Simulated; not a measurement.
# Neighbours in La₃In, shell by shell

La₃In, cubic, space group Pm3̄m (No. 221); a = 5.038 Å. Cell and atoms were relaxed with r²SCAN with rVV10 dispersion.

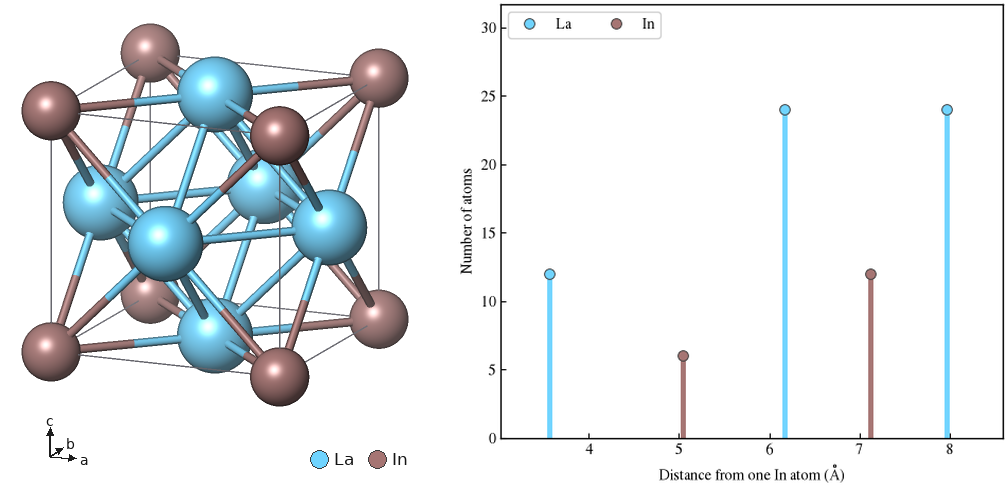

Counting outward from one In, the atoms come in shells: 12 La at 3.56 Å, 6 In at 5.04 Å, 24 La at 6.17 Å and 12 In at 7.12 Å. These are the distances at which a pair distribution function of the crystal peaks. The nearest other In atoms lie 5.04 Å away, 1.41 times as far as the first shell.

| distance (Å) | element | atoms |
| --- | --- | --- |
| 3.562 | La | 12 |
| 5.038 | In | 6 |
| 6.170 | La | 24 |
| 7.124 | In | 12 |
| 7.965 | La | 24 |

Measured cost: 55 s on 2 threads of Intel Xeon at 2.30GHz, shared host (cell relaxation, r2SCAN+rVV10, La3In, 4 atoms, k-mesh 8×8×8, cutoff 500 eV).
